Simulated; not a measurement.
# Atomic motion in the optical modes of LiBr

LiBr (space group P6₃mc, No. 186), with a = 4.042 Å and c = 6.480 Å. Drawn are three of the zone-centre modes. The arrows give direction and relative size of each atom's displacement. Modes computed with LDA by linear response (a plane-wave cutoff of 898 eV and 6 × 6 × 4 k-points).

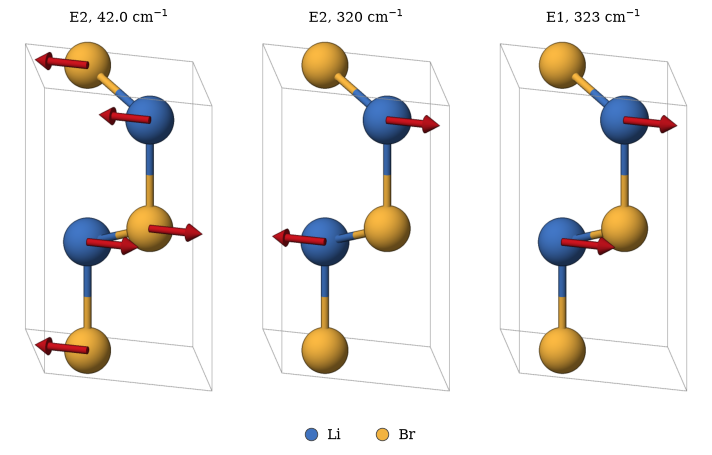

The E2 mode at 42.0 cm⁻¹ is twofold, so the motion can also point elsewhere; in it Br has 92 % of the kinetic energy. It is seen in Raman scattering. The E2 mode at 320 cm⁻¹ is twofold, so the motion can also point elsewhere; in it Li has 92 % of the kinetic energy. It is seen in Raman scattering. The E1 mode at 323 cm⁻¹ is twofold, so the motion can also point elsewhere; in it Li has 92 % of the kinetic energy. It is active in infrared absorption and Raman scattering. The electric field that a polar vibration sets up near the zone centre splits off a longitudinal mode at a higher frequency, which isn't drawn here.

This is not the usual form of LiBr, which has the space group Fm3̄m.

Measured cost: 87 s on 8 threads of Arm Neoverse V2, shared host (DFPT phonons and Raman tensors, LDA, LiBr, 4 atoms, k-mesh 6×6×4, cutoff 898 eV).
